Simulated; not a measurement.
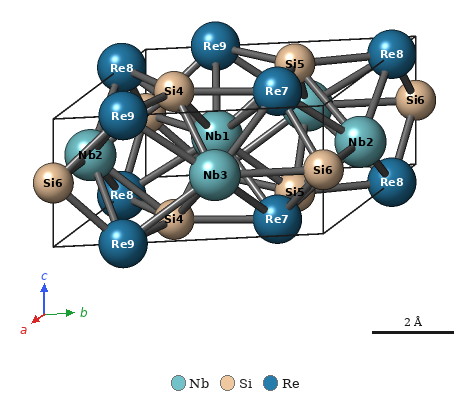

*The input geometry (ball-and-stick view of the cell of the calculation, seen slightly off an axis; atoms are numbered from 1 in the order of the input). An atom can appear more than once, as a periodic image.*

## Geometry relaxation, with input and output: NbReSi

The run: geometry relaxation of NbReSi (9 atoms in the cell). Method and program: DFT PBEsol, scalar-relativistic, plane waves, PAW, no spin polarisation.

The structure derives from a Materials Project entry. It belongs to a series of runs on one base structure; here: the database's cell, atoms relaxed. Figures and captions count atoms from 1; the log counts them from 0 in places.

**The input**
```yaml
crystal:
  lattice:
    - [6.8164059888, 0.0, 0.0]
    - [-3.4082029944, 5.9031807488, 0.0]
    - [0.0, 0.0, 3.29865705]
  atoms:
    - { symbol: Nb, position: [0.40185375, 0.40185375, 0.5] }
    - { symbol: Nb, position: [0.59814625, 0.0, 0.5] }
    - { symbol: Nb, position: [0.0, 0.59814625, 0.5] }
    - { symbol: Si, position: [0.66666667, 0.33333333, 0.0] }
    - { symbol: Si, position: [0.33333333, 0.66666667, 0.0] }
    - { symbol: Si, position: [0.0, 0.0, 0.5] }
    - { symbol: Re, position: [0.74144103, 0.74144103, 0.0] }
    - { symbol: Re, position: [0.25855897, 0.0, 0.0] }
    - { symbol: Re, position: [0.0, 0.25855897, 0.0] }
basis:
  ecutwfc: 420
kpoints:
  mp_grid: { grid: [6, 6, 12] }
hamiltonian:
  xc: pbesol
scf:
  occupations: { method: gaussian, width: 0.1 }
output:
  forces: true
  stress: true
  eigenvalues: true
relax:
  adjacent_minimum: "off"
  f_tol: 0.01
  max_steps: 40
```

Run on 2 threads of Arm Neoverse V2, 24 GiB of memory available, shared host.

Run as:
```bash
dft run input.yaml --threads 2 --pin off --max-ram 5120MiB --backend cpu --events-out ev --progress --plain --runs-dir out
```

**Output**
```
Warning: output.stress: scf.convergence.dr2_threshold = 1e-7 eV (the SCF's general default) is looser than the 9e-10 eV advised for a printed stress (1e-10 eV for each atom of the cell: 9). What an SCF threshold leaves in a stress goes as its square root, and in the free energy as the threshold itself, and one threshold admits the most on a small cell: of the crystals measured, under no hybrid functional and no lock of the moments, on runs that ended without the residual-converged pass, on stresses that held no estimate of that error, the worst erred by over 100 MPa in a component at 1e-7 eV an atom and by under 5 at 1e-10. Every solve of this run answers to scf.convergence.dr2_threshold, and the tensor of one is reported: a single SCF on the reported geometry and on this run's grids (its basis.xc_grid and basis.ecutrho_ratio typed), with scf.convergence.dr2_threshold at 9e-10 eV or tighter, prints it and tightens no other solve. Else set scf.convergence.dr2_threshold to 9e-10 eV or tighter. The threshold is an SCF's pass mark: one that does not reach it within its budget of iterations ends unconverged, or closes short of it on a stop that the run arms, and scf.convergence.dr2_threshold's page says what that costs each kind of run
Engine: dft, aarch64-unknown-linux-gnu
Pseudopotentials: kind: paw
Pseudopotential: Nb, paw, valence charge 13, recommended cutoff 420 eV (normal), Nb.paw
Pseudopotential: Si, paw, valence charge 4, recommended cutoff 420 eV (normal), Si.paw
Pseudopotential: Re, paw, valence charge 15, recommended cutoff 420 eV (normal), Re.paw
Functional definition: PBEsol
  exchange = pbesol_x
  correlation = pbesol_c
Crystal: 9 atoms, lattice volume = 132.733 Å³
Basis set: ecut = 420 eV, 2639 PW (Γ), exchange–correlation on 96×96×48 points (8 copies of the dense FFT grid, shifted against one another)
Bands: 58, of which v1, the nominal top of the filled ones, is band 48 counted from 1 (47 counted from 0)
Symmetry: 12 space group operations
Space group: P-62m (ITA 189), of the structure as read, at distance tolerance 5.1e-5 Å
k-points: 49 of 432 (time reversal used)
Non-local potential: Nb, projectors of the file, l = 0: 3, l = 1: 2, l = 2: 2, l = 3: 1
Non-local potential: Si, projectors of the file, l = 0: 2, l = 1: 2, l = 2: 2
Non-local potential: Re, projectors of the file, l = 0: 3, l = 1: 2, l = 2: 2, l = 3: 1
PAW form: soft (Blöchl's): semilocal exchange-correlation on the pseudo side does not see the compensation charge
PAW frozen core: Nb, regenerated for the run's functional, and the local potential with it (the file was generated under x = pbe(κ = 0.804, μ = 0.2195149727645171), c = pbe(β = 0.06672455060314922))
PAW frozen core: Si, regenerated for the run's functional, and the local potential with it (the file was generated under x = pbe(κ = 0.804, μ = 0.2195149727645171), c = pbe(β = 0.06672455060314922))
PAW frozen core: Re, regenerated for the run's functional, and the local potential with it (the file was generated under x = pbe(κ = 0.804, μ = 0.2195149727645171), c = pbe(β = 0.06672455060314922))
PAW one-centre angular grid: Nb, 590 points (default); XC on 64 Gauss nodes
PAW one-centre angular grid: Si, 110 points (default); XC on 64 Gauss nodes
PAW one-centre angular grid: Re, 590 points (default); XC on 64 Gauss nodes
Initial density: superposition of atomic densities (neutral atoms: chi_scale 0, normalization atom), corrected by the library's trained network
Initial wavefunctions: pseudopotential atomic-orbital guess
Functional: x = pbesol(κ = 0.804, μ = 0.12345679012345678), c = pbesol(β = 0.046)
SCF iter   1: F=—  HF=-47567.582022 eV  |F-HF|=—  |Δ(HF+E_count)|=         —  Δρ=6.86e-3  dr2=8.26e-2  ethr=1.77e-3  ⟨swp⟩=5.9  Hψ=9996  notcnv=0
preconditioner: auto → Kerker (q_TF=auto, 2.585 Å⁻¹)  [metal: Δε(μ)=0.005 eV  Ē_g=5.573 eV  σ=0.100 eV  W_gap=0.03  n_scr=32 (ndim 8)  ℏωp=22.3 eV  f_vac=0.000  D(μ)=6.23/eV (n_scr^D=68)]
SCF iter   2: F=—  HF=-47567.572384 eV  |F-HF|=—  |Δ(HF+E_count)|=   9.64e-3  Δρ=3.63e-3  dr2=2.12e-2  ethr=8.60e-5  ⟨swp⟩=1.0  Hψ=3283  notcnv=0
SCF iter   3: F=—  HF=-47567.568847 eV  |F-HF|=—  |Δ(HF+E_count)|=   3.54e-3  Δρ=4.70e-4  dr2=3.06e-4  ethr=2.21e-5  ⟨swp⟩=2.0  Hψ=3871  notcnv=0
SCF iter   4: F=—  HF=-47567.568753 eV  |F-HF|=—  |Δ(HF+E_count)|=   9.43e-5  Δρ=7.04e-5  dr2=7.70e-6  ethr=3.18e-7  ⟨swp⟩=2.0  Hψ=3882  notcnv=0
iter 5 did not close the SCF: its close was put off for the readings that it lacked (scf_convergence_deferred on its scf_iter line)
SCF iter   5: F=-47567.568752 eV  HF=-47567.568752 eV  |F-HF|=4.02e-7  |Δ(HF+E_count)|=   5.46e-7  Δρ=2.15e-5  dr2=7.10e-7  ethr=8.02e-9  ⟨swp⟩=2.3  Hψ=3612  notcnv=0
SCF iter   6: F=-47567.568752 eV  HF=-47567.568752 eV  |F-HF|=1.51e-8  |Δ(HF+E_count)|=   1.57e-7  Δρ=3.32e-6  dr2=2.31e-8  ethr=7.40e-10  ⟨swp⟩=6.8  Hψ=10243  notcnv=0
SCF 1 converged in 6 iterations: F = -47567.568752 eV  dr2 = 2.31e-8
  greatest PAW one-centre occupation: 0.999 electrons in one spin orbital (limit 2), on the Re atom at site 6 (counted from 0), in its partial waves of l = 0
relax step   1: F+E_penalty+E_count = -47567.56875232 eV  Δ(F+E_penalty+E_count) = +0.000e0 eV  max|allowed force component| = 2.255e-2 eV/Å  Δτ_max = 0.0000 Å  (6 SCF iters, dr2 threshold 2.50e-6 eV, accepted)
Initial density: handed on by an earlier stage of this run
Initial wavefunctions: those handed on with the density
iter 1 solved again at ethr=1.21e-7 eV; its pass at ethr=3.10e-3 eV (dr2=1.16e-4 eV) is discarded
SCF iter   1: F=—  HF=-47567.568844 eV  |F-HF|=—  |Δ(HF+E_count)|=         —  Δρ=4.08e-4  dr2=1.19e-4  ethr=1.21e-7  ⟨swp⟩=2.0  Hψ=8122  notcnv=0
preconditioner: auto → Kerker (q_TF=auto, 2.585 Å⁻¹)  [metal: Δε(μ)=0.012 eV  Ē_g=5.574 eV  σ=0.100 eV  W_gap=0.07  n_scr=32 (ndim 8)  ℏωp=22.3 eV  f_vac=0.000  D(μ)=6.13/eV (n_scr^D=68)]
SCF iter   2: F=—  HF=-47567.568826 eV  |F-HF|=—  |Δ(HF+E_count)|=   1.81e-5  Δρ=2.36e-4  dr2=4.15e-5  ethr=1.21e-7  ⟨swp⟩=1.0  Hψ=2696  notcnv=0
SCF iter   3: F=—  HF=-47567.568791 eV  |F-HF|=—  |Δ(HF+E_count)|=   3.53e-5  Δρ=2.12e-5  dr2=4.30e-7  ethr=4.33e-8  ⟨swp⟩=2.8  Hψ=4760  notcnv=0
iter 4 did not close the SCF: its close was put off for the readings that it lacked (scf_convergence_deferred on its scf_iter line)
SCF iter   4: F=-47567.568791 eV  HF=-47567.568791 eV  |F-HF|=4.79e-9  |Δ(HF+E_count)|=   7.04e-8  Δρ=3.58e-6  dr2=1.17e-8  ethr=4.48e-10  ⟨swp⟩=2.2  Hψ=3945  notcnv=0
iter 5 did not close the SCF: its close was put off for the readings that it lacked (scf_convergence_deferred on its scf_iter line)
SCF iter   5: F=-47567.568791 eV  HF=-47567.568791 eV  |F-HF|=4.29e-10  |Δ(HF+E_count)|=   1.95e-9  Δρ=5.52e-7  dr2=6.61e-10  ethr=1.22e-11  ⟨swp⟩=2.0  Hψ=3846  notcnv=0
SCF iter   6: F=-47567.568791 eV  HF=-47567.568791 eV  |F-HF|=7.28e-12  |Δ(HF+E_count)|=  1.75e-10  Δρ=1.04e-7  dr2=2.11e-11  ethr=1.00e-12  ⟨swp⟩=5.1  Hψ=8018  notcnv=0
SCF 2 converged in 6 iterations: F = -47567.568791 eV  dr2 = 2.11e-11
  greatest PAW one-centre occupation: 0.999 electrons in one spin orbital (limit 2), on the Re atom at site 7 (counted from 0), in its partial waves of l = 0
relax step   2: F+E_penalty+E_count = -47567.56879056 eV  Δ(F+E_penalty+E_count) = -3.824e-5 eV  max|allowed force component| = 2.596e-2 eV/Å  Δτ_max = 0.0039 Å  (6 SCF iters, accepted)
SCF iter   1: F=—  HF=-47567.568891 eV  |F-HF|=—  |Δ(HF+E_count)|=         —  Δρ=1.83e-4  dr2=4.22e-5  ethr=2.63e-7  ⟨swp⟩=2.1  Hψ=4955  notcnv=0
preconditioner: auto → Kerker (q_TF=auto, 2.585 Å⁻¹)  [metal: Δε(μ)=0.011 eV  Ē_g=5.574 eV  σ=0.100 eV  W_gap=0.06  n_scr=32 (ndim 8)  ℏωp=22.3 eV  f_vac=0.000  D(μ)=6.12/eV (n_scr^D=68)]
SCF iter   2: F=—  HF=-47567.568867 eV  |F-HF|=—  |Δ(HF+E_count)|=   2.39e-5  Δρ=1.09e-4  dr2=1.65e-5  ethr=4.40e-8  ⟨swp⟩=1.0  Hψ=3283  notcnv=0
SCF iter   3: F=—  HF=-47567.568864 eV  |F-HF|=—  |Δ(HF+E_count)|=   3.13e-6  Δρ=9.49e-6  dr2=1.11e-7  ethr=1.72e-8  ⟨swp⟩=2.0  Hψ=3783  notcnv=0
iter 4 did not close the SCF: its close was put off for the readings that it lacked (scf_convergence_deferred on its scf_iter line)
SCF iter   4: F=-47567.568864 eV  HF=-47567.568864 eV  |F-HF|=5.21e-9  |Δ(HF+E_count)|=   2.09e-8  Δρ=1.54e-6  dr2=6.62e-9  ethr=1.16e-10  ⟨swp⟩=2.0  Hψ=3839  notcnv=0
iter 5 did not close the SCF: its close was put off for the readings that it lacked (scf_convergence_deferred on its scf_iter line)
SCF iter   5: F=-47567.568864 eV  HF=-47567.568864 eV  |F-HF|=1.60e-10  |Δ(HF+E_count)|=   1.20e-9  Δρ=4.27e-7  dr2=2.87e-10  ethr=6.90e-12  ⟨swp⟩=2.0  Hψ=3756  notcnv=0
SCF iter   6: F=-47567.568864 eV  HF=-47567.568864 eV  |F-HF|=2.18e-11  |Δ(HF+E_count)|=  5.82e-11  Δρ=8.01e-8  dr2=8.85e-12  ethr=1.00e-12  ⟨swp⟩=4.4  Hψ=6801  notcnv=0
SCF 3 converged in 6 iterations: F = -47567.568864 eV  dr2 = 8.85e-12
relax step   3: F+E_penalty+E_count = -47567.56886359 eV  Δ(F+E_penalty+E_count) = -7.303e-5 eV  max|allowed force component| = 1.632e-3 eV/Å  Δτ_max = 0.0019 Å  (6 SCF iters, accepted)
```

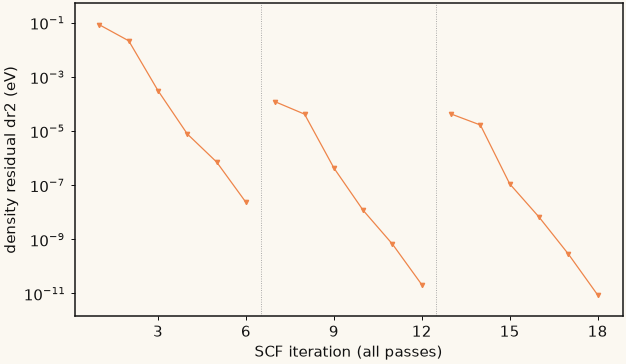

*Convergence of the self-consistent field: density residual dr2 against the SCF iteration. The dotted lines part the SCF passes of the relaxation: geometry steps, rejected trials and re-solves on a re-selected basis.*

The passes take 6, 6 and 6 iterations.

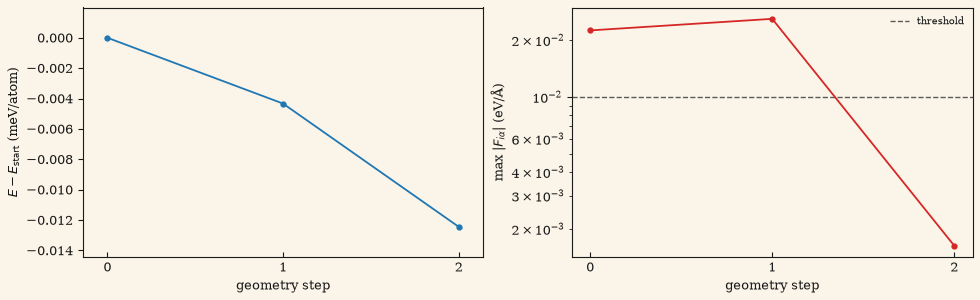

*Progress of the relaxation, step by step (the first geometry is step 0 here and step 1 in the log).*

After 2 geometry steps the energy has fallen by next to nothing (0.0 meV per atom). The largest force component goes from 0.023 to 0.0016 eV/Å. The atoms keep their places (all moves are under 0.005 Å). The cell stays as it was. The space group stays P-62m (No. 189).

```
SCF converged after 6 iterations
Free energy (F): -47567.568864 eV
Harris-Foulkes:  -47567.568864 eV  (|F-HF|=2.18e-11)
Internal energy: -47567.538245 eV  (E = F + TS)
E sigma→0 (E₀):  -47567.553554 eV
Entropy (-TS):   -0.030618 eV (-3.402 meV/atom)
Fermi energy:    19.306464 eV
--- Per-component energies (eV) ---
  E_band       = -489.481845
  E_kinetic    = 2945.735674
  E_local      = -5315.087918  (includes V_loc(G=0)·N_el)
  E_nonlocal   = 593.994994
  E_hartree    = 1878.464319
  E_xc         = -1899.901371
  E_vxc        = -1701.689974  (∫ρ·V_xc dr)
  E_paw        = -36143.124831  (= ΣΔE_a)
  E_vpaw       = -769.363030  (= ΣTr[D̂ρ^β])
  E_aug_tail   = -0.000181  (compensation charges beyond the density's cutoff)
  E_ewald      = -9628.979524
  E_core_change = 1.360593  (= ΣΔE_core)
  E_smearing   = -0.030618  (= −TS)
  E_closure    = 0.000000  (closes the sum)
  Σ components = -47567.568864   (vs F -47567.568864, Δ=0.00e0)
--- Forces (eV/Å), atoms counted from 1 ---
  atom   1  Nb     0.00038828     0.00067252     0.00000000
  atom   2  Nb    -0.00077656     0.00000000     0.00000000
  atom   3  Nb     0.00038828    -0.00067252     0.00000000
  atom   4  Si     0.00000000    -0.00000000     0.00000000
  atom   5  Si     0.00000000     0.00000000     0.00000000
  atom   6  Si    -0.00000000     0.00000000     0.00000000
  atom   7  Re    -0.00081612    -0.00141356     0.00000000
  atom   8  Re     0.00163224     0.00000000     0.00000000
  atom   9  Re    -0.00081612     0.00141356     0.00000000
  max |Σ_I F_I| component: 1.39e-17 eV/Å
--- Stress (GPa, compression-positive) ---
       -1.210834       0.000000       0.000000
       -0.000000      -1.210834       0.000000
        0.000000       0.000000      -2.146313
  P = ⅓ Tr σ = -1.5227 GPa (-15.227 kbar)
--- Band table (eV; the first three rows and the last of 49) ---
  k-point 0: bands = ["-60.8286", "-60.8208", "-60.8208", "-35.9959", "-35.9868", "-35.9868", "-22.9251", "-22.7856", "-22.7856", "-22.7696", "-22.7480", "-22.7480", "-22.6911", "-22.6911", "-22.6576", "-12.2879", "-12.2014", "-12.2014", "-12.1107", "-12.1086", "-12.1086", "-11.9668", "-11.9599", "-11.9599", "7.3935", "9.4618", "10.3131", "12.6604", "12.6604", "13.5862", "13.5862", "14.2014", "14.6466", "14.6466", "14.8259", "15.8824", "15.8824", "15.9173", "16.2614", "16.4575", "16.4575", "17.1703", "17.1703", "17.6234", "17.6234", "18.5744", "18.7673", "18.7673", "19.4755", "19.4755", "19.7904", "19.9972", "20.4863", "20.5142", "20.5363", "20.5363", "20.8624", "21.0997"]
  k-point 1: bands = ["-60.8284", "-60.8206", "-60.8206", "-35.9946", "-35.9853", "-35.9853", "-22.9240", "-22.7854", "-22.7854", "-22.7768", "-22.7555", "-22.7555", "-22.6902", "-22.6902", "-22.6568", "-12.2859", "-12.1982", "-12.1982", "-12.1098", "-12.1073", "-12.1073", "-11.9871", "-11.9775", "-11.9775", "7.5042", "9.5264", "10.3198", "12.7604", "12.7604", "13.6940", "13.6940", "14.2114", "14.6681", "14.6681", "14.7209", "15.7702", "15.7702", "15.8317", "16.2145", "16.2145", "16.2545", "17.2391", "17.2391", "17.5699", "17.5699", "18.2641", "18.9703", "18.9703", "19.3185", "19.5891", "19.5891", "20.0960", "20.5081", "20.5302", "20.5302", "20.6323", "21.1262", "21.1262"]
  k-point 2: bands = ["-60.8278", "-60.8200", "-60.8200", "-35.9911", "-35.9815", "-35.9815", "-22.9209", "-22.7962", "-22.7849", "-22.7849", "-22.7759", "-22.7759", "-22.6879", "-22.6879", "-22.6544", "-12.2804", "-12.1896", "-12.1896", "-12.1073", "-12.1038", "-12.1038", "-12.0421", "-12.0252", "-12.0252", "7.8255", "9.7083", "10.3368", "13.0213", "13.0213", "13.9607", "13.9607", "14.1059", "14.5346", "14.6620", "14.6620", "15.6153", "15.6333", "15.6333", "15.8606", "15.8606", "16.1835", "17.2293", "17.2293", "17.3735", "17.3735", "17.7649", "18.6183", "19.4451", "19.4451", "19.9134", "19.9134", "20.1428", "20.4962", "20.5159", "20.5159", "20.7580", "21.1804", "21.1804"]
  k-point 48: bands = ["-60.8253", "-60.8178", "-60.8178", "-35.9709", "-35.9709", "-35.9659", "-22.9074", "-22.8837", "-22.8549", "-22.8549", "-22.7795", "-22.7795", "-22.6829", "-22.6829", "-22.6427", "-12.2334", "-12.2334", "-12.2296", "-12.2030", "-12.2030", "-12.1349", "-12.1085", "-12.0957", "-12.0957", "9.7938", "10.4369", "10.4369", "11.6285", "13.2292", "13.2292", "14.7833", "14.7833", "14.8413", "14.8413", "14.9857", "15.0041", "15.5151", "15.8106", "15.8106", "16.4632", "16.5387", "16.5387", "16.6881", "17.2500", "17.2500", "17.2726", "17.2726", "19.2782", "20.0346", "20.3249", "20.3249", "20.5704", "20.5704", "20.6799", "21.6526", "21.7462", "21.7462", "22.0136"]
--- Relaxed structure (3 steps of the walk, 3 accepted, 0 SCFs on fresh bases) ---
  F+E_penalty+E_count = -47567.56886359 eV   max|allowed force component| = 1.632e-3 eV/Å
  atoms:
    - { symbol: Nb, position: [0.4021381264827293, 0.40213812648272934, 0.5] }
    - { symbol: Nb, position: [0.5978618735172706, 8.162847331302859e-21, 0.5] }
    - { symbol: Nb, position: [1.1102230246251565e-16, 0.5978618735172708, 0.5] }
    - { symbol: Si, position: [0.6666666666666666, 0.33333333333333337, 0.0] }
    - { symbol: Si, position: [0.33333333333333337, 0.6666666666666667, 0.0] }
    - { symbol: Si, position: [1.1150656821773705e-20, 8.162847331302859e-21, 0.5] }
    - { symbol: Re, position: [0.7416576006634186, 0.7416576006634186, 0.0] }
    - { symbol: Re, position: [0.25834239933658143, 8.162847331302859e-21, 0.0] }
    - { symbol: Re, position: [2.7755575615628914e-17, 0.2583423993365815, 0.0] }
```

**Trajectory as extended XYZ (Å, eV, eV/Å), 3 frames, from step=1 to step=3**
```
9
Lattice="6.8164 0.0000 0.0000 -3.4082 5.9032 0.0000 0.0000 0.0000 3.2987" Properties=species:S:1:pos:R:3:forces:R:3 step=1 energy=-47567.56875
Nb    1.3696    2.3722    1.6493    0.0108   0.0187   0.0000
Nb    4.0772    0.0000    1.6493   -0.0216   0.0000   0.0000
Nb   -2.0386    3.5310    1.6493    0.0108  -0.0187   0.0000
Si    3.4082    1.9677    0.0000    0.0000   0.0000   0.0000
Si    0.0000    3.9355    0.0000    0.0000   0.0000   0.0000
Si    0.0000    0.0000    1.6493    0.0000   0.0000   0.0000
Re    2.5270    4.3769    0.0000    0.0113   0.0195   0.0000
Re    1.7624    0.0000    0.0000   -0.0226   0.0000   0.0000
Re   -0.8812    1.5263    0.0000    0.0113  -0.0195   0.0000
9
Lattice="6.8164 0.0000 0.0000 -3.4082 5.9032 0.0000 0.0000 0.0000 3.2987" Properties=species:S:1:pos:R:3:forces:R:3 step=2 energy=-47567.56879
Nb    1.3715    2.3756    1.6493   -0.0130  -0.0225   0.0000
Nb    4.0733    0.0000    1.6493    0.0260   0.0000   0.0000
Nb   -2.0367    3.5276    1.6493   -0.0130   0.0225   0.0000
Si    3.4082    1.9677    0.0000    0.0000   0.0000   0.0000
Si    0.0000    3.9355    0.0000    0.0000   0.0000   0.0000
Si    0.0000    0.0000    1.6493    0.0000   0.0000   0.0000
Re    2.5278    4.3783    0.0000    0.0013   0.0022   0.0000
Re    1.7607    0.0000    0.0000   -0.0026   0.0000   0.0000
Re   -0.8804    1.5248    0.0000    0.0013  -0.0022   0.0000
9
Lattice="6.8164 0.0000 0.0000 -3.4082 5.9032 0.0000 0.0000 0.0000 3.2987" Properties=species:S:1:pos:R:3:forces:R:3 step=3 energy=-47567.56886
Nb    1.3706    2.3739    1.6493    0.0004   0.0007   0.0000
Nb    4.0753    0.0000    1.6493   -0.0008   0.0000   0.0000
Nb   -2.0376    3.5293    1.6493    0.0004  -0.0007   0.0000
Si    3.4082    1.9677    0.0000    0.0000   0.0000   0.0000
Si    0.0000    3.9355    0.0000    0.0000   0.0000   0.0000
Si    0.0000    0.0000    1.6493    0.0000   0.0000   0.0000
Re    2.5277    4.3781    0.0000   -0.0008  -0.0014   0.0000
Re    1.7610    0.0000    0.0000    0.0016   0.0000   0.0000
Re   -0.8805    1.5250    0.0000   -0.0008   0.0014   0.0000
```

**Key numbers**

- outcome: converged
- space group (tolerance 0.01 Å): P-62m (189)
- electrons treated: 96
- free energy: −47567.5689 eV
- Fermi energy: 19.306 eV
- gap on the k-point mesh: none (metallic)
- pressure: −1.52 GPa
- final volume: 132.73 Å³
- largest force (length of the vector) at the end: 0.002 eV/Å
- final cell: a = 6.816 Å, b = 6.816 Å, c = 3.299 Å, α = 90.00°, β = 90.00°, γ = 120.00°
- wall time: 43 s (CPU time 85 s)
- peak memory: 0.58 GiB

**Remarks**

Warnings of the run: the SCF threshold is looser than advised for the printed stress. Spin–orbit coupling is left out, which matters for Re.
